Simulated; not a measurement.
## Run report: H2SeCl (charge −1), single-point calculation

The run: single-point calculation of H2SeCl, charge −1, SMILES [Cl-].[SeH2]. Method and program: RKS PBE0-D4/def2-TZVPPD.

The geometry is a complex of two molecules. The geometry comes from this level: PBE0-D4/def2-TZVPD.

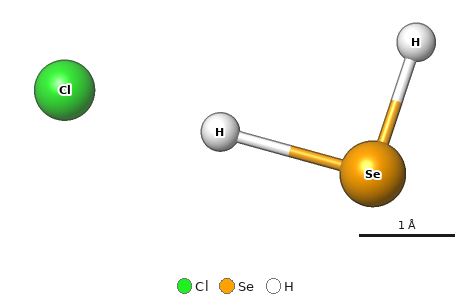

Figure 1. The structure as given in the input (ball-and-stick view, seen on its broad side). Bond lengths as drawn: H–Se 1.47 to 1.67 Å.

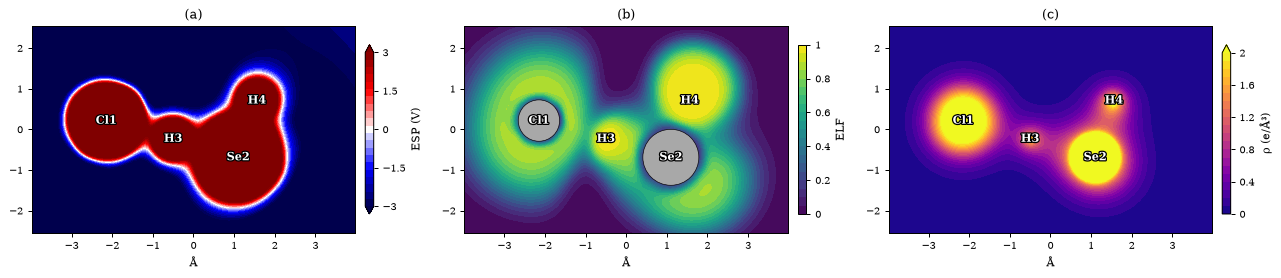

Figure 2. (a) molecular electrostatic potential; (b) ELF; (c) electron density on the molecular plane. Grey discs, where drawn, cover atomic cores. Atoms in the plane: Cl, Se and H. Cl1···H3 (1.70 Å): ρ is about 1.1 e/Å³ halfway, with its minimum of 0.6 e/Å³ about 1.2 Å from Cl; the ELF climbs to about 0.95 towards the hydrogen, as it does in any bond to H; a non-bonded, intermolecular contact. Cl–H (1.70 Å): ρ at the midpoint is about 1.1 e/Å³, with its minimum of 0.6 e/Å³ about 1.2 Å from Cl; the ELF climbs to about 0.95 towards the hydrogen.

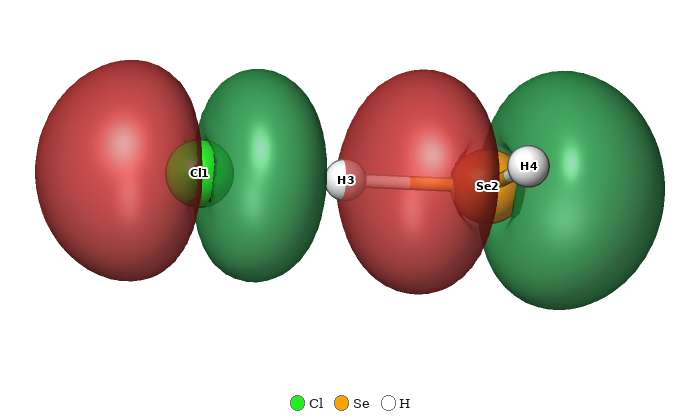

Figure 3. The HOMO−1 at ±0.08 Å⁻³ᐟ² (green and red are the two phases), seen from the side. Its weight (Hirshfeld) is mainly on Cl1 (50 %) and Se2 (45 %); it is symmetric in the molecular plane (σ or in-plane lone-pair type). Its energy is −2.07 eV.

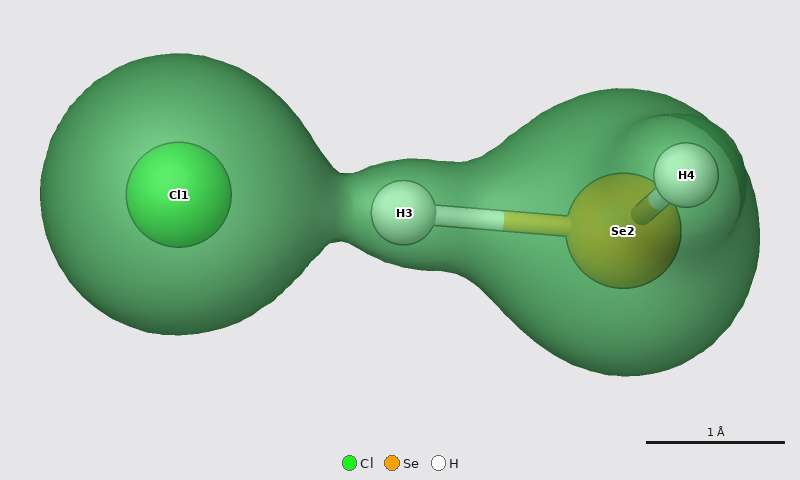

Figure 4. Isosurface of the electron density at 0.5 e/Å³ (green), seen from the side. At this value the surface is in one piece. On the grid the lowest density along these lines, outside the cores, is 0.6 e/Å³ (Cl···H, 1.70 Å), 1.2 e/Å³ (Se–H, 1.47 Å) and 0.6 e/Å³ (Cl–H, 1.70 Å).

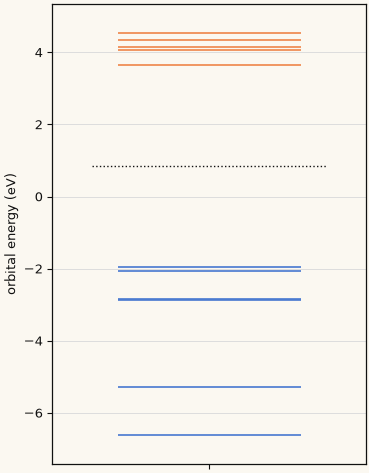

Figure 5. Orbital energies near the frontier; the dotted line parts filled from empty levels, and levels within 0.02 eV of each other stand side by side. Highest filled −1.96 eV, lowest empty 3.65 eV, 5.61 eV apart.

The input and output of the run follow.

**Input file**
```yaml
crystal:
  periodic: [false, false, false]
  atoms:
    - {symbol: Cl, position_ang: [0.503885, -0.347384, -2.069743]}
    - {symbol: Se, position_ang: [-0.767238, 0.428239, 0.952782]}
    - {symbol: H, position_ang: [-0.133355, 0.042090, -0.540538]}
    - {symbol: H, position_ang: [0.396706, -0.122945, 1.657597]}
basis:
  gaussian: {orbitals: "def2-TZVPPD.json"}
total_charge: -1
hamiltonian: {xc: pbe0, dispersion: d4}
output: {orbitals: {seedname: orbitals}}
```

Command:
```bash
dft run in.yaml --threads 2 --pin off --events-out ev --progress --plain --max-ram 5222MiB
```

**What the program printed**
```
Functional definition: PBE0
  name "PBE0"
  cite "Adamo & Barone, J. Chem. Phys. 110, 6158 (1999) doi:10.1063/1.478522"
  cite "Perdew, Burke & Ernzerhof, Phys. Rev. Lett. 77, 3865 (1996) doi:10.1103/PhysRevLett.77.3865"
  parent pbe
  parameter a = 0.25
  parameter kappa = 0.804
  parameter beta = 0.06672455060314922
  exchange = (1 - a)*pbe_x(kappa = kappa, mu = beta*pi^2/3) + a*exact_x
  correlation = pbe_c(beta = beta)
905 factors; their error is unknown
mean field evaluation 1: about -77895.2688 eV, gradient 1.5e1 eV
mean field evaluation 2: about -77895.2719 eV, gradient 1.3e1 eV
mean field evaluation 4: about -77895.5132 eV, gradient 3.1e-1 eV
mean field evaluation 8: about -77895.8376 eV, gradient 2.9e-2 eV
mean field -77895.83760273 eV, -2862.6192322051 hartree, gradient 3.1e-5 eV, S^2 0.000000; 0 other end points of the search recorded, 0 dependent functions left out
reference -77895.83764086 eV, -2862.6192336064 hartree; 27, 27 occupied and 115, 115 virtual orbitals, 905 factors
Total energy: -77895.89249898 eV, -2862.6212496054 hartree
```

**Results in brief**

| quantity | value |
| --- | --- |
| outcome | converged |
| total energy | −77895.8925 eV |
| mean-field energy | −77895.8376 eV |
| dispersion energy | −0.0549 eV |
| SCF solution under orbital rotations | stable |
| HOMO | −1.96 eV |
| LUMO | 3.65 eV |
| hardware | 2 threads of Arm Neoverse V2, 23 GiB of memory available, shared host |
| wall time | 1.4 s (CPU time 2.6 s) |
| peak memory | 0.29 GiB |
